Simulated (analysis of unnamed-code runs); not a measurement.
# Configuration coordinates: V_C(2) in CaC₂

A C vacancy (V_C(2)) in CaC₂ (C2/m), in a supercell of 48 atoms, PBEsol. The upper curve is the defect before it captures an electron that waits at the conduction-band edge, the lower one after the capture. Points are runs on the straight line between the two relaxed structures, lines harmonic fits.

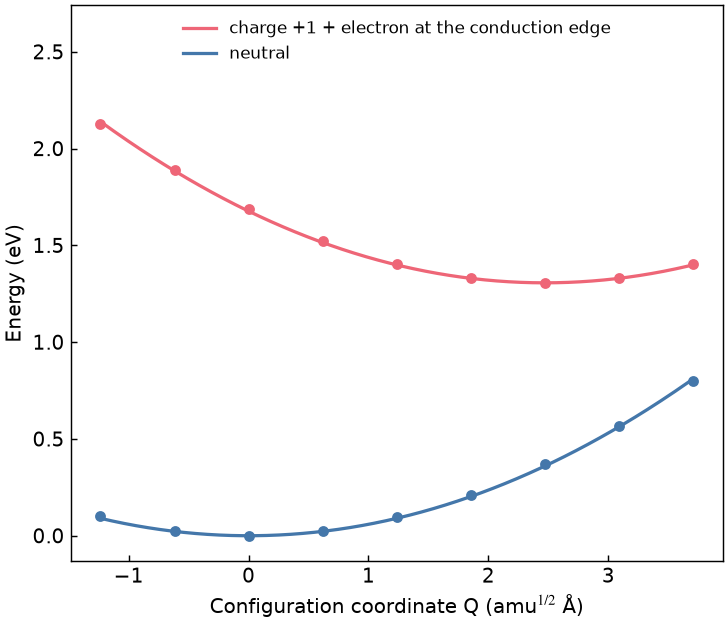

The two minima lie 2.47 amu¹ᐟ² Å apart, and the upper one is 1.31 eV higher. That 1.31 eV is the energy set free when the electron is captured; PBEsol makes gaps too small as a rule, so the true one is probably larger. The fitted curves cross 0.67 eV above the upper minimum, at Q = 5.78, beyond the computed points, so that figure rests on the fits. The curvatures amount to vibrations of 22 meV below and 23 meV above; with the relaxation energies of 0.37 and 0.38 eV this gives Huang–Rhys factors of 16.6 and 16.9. The host's structure is taken as given; whether CaC₂ has it at room conditions isn't tested. One effective coordinate stands for all vibrations here.

Measured cost of this study's runs, whether or not they are used above, all on 4 threads of Arm Neoverse V2, shared host:

| run | level | formula | atoms | charge | k-mesh | cutoff | runs | wall time |
| --- | --- | --- | --- | --- | --- | --- | --- | --- |
| relaxation of atoms | PBEsol, spin-polarised | Ca16C31 | 47 | +1 | 1×1×1 | 420 eV | 1 | 1.8 min |
| relaxation of atoms | PBEsol | Ca16C31 | 47 | 0 | 1×1×1 | 420 eV | 1 | 29 s |
| relaxation of atoms | PBEsol, spin-polarised | Ca16C31 | 47 | 0 | 1×1×1 | 420 eV | 1 | 39 s |
| write-host-input (post-processing) | PBEsol | CaC2 | 6 | 0 | – | – | 2 | 0.33 to 0.38 s each |
| relaxation of atoms | PBEsol | CaC2 | 48 | 0 | 1×1×1 | 420 eV | 1 | 10 s |
| SCF and fields at the nuclei, from a saved state | PBEsol, spin-polarised | Ca16C31 | 47 | +1 | 1×1×1 | 420 eV | 1 | 9.4 s |
| SCF, from a saved state | PBEsol | Ca16C31 | 47 | 0 | 1×1×1 | 420 eV | 2 | 2.8 to 5.9 s each |
| SCF and fields at the nuclei, from a saved state | PBEsol, spin-polarised | Ca16C31 | 47 | 0 | 1×1×1 | 420 eV | 1 | 9.5 s |
| SCF | PBEsol | CaC2 | 48 | 0 | 1×1×1 | 420 eV | 1 | 5 s |
| SCF and bands | PBEsol | CaC2 | 6 | 0 | 8×8×4 | 420 eV | 1 | 5.6 s |
| place-levels (post-processing) | PBEsol | Ca16C31 | 47 | 0 | – | – | 1 | 0.21 s |
| SCF, from a saved state | PBEsol, spin-polarised | Ca16C31 | 47 | +1 | 1×1×1 | 420 eV | 9 | 3.8 to 15 s each |
| SCF, from a saved state | PBEsol, spin-polarised | Ca16C31 | 47 | 0 | 1×1×1 | 420 eV | 9 | 3.8 to 12 s each |

Each time is that of one step. Some steps read the files of earlier runs, which need not all be listed here.
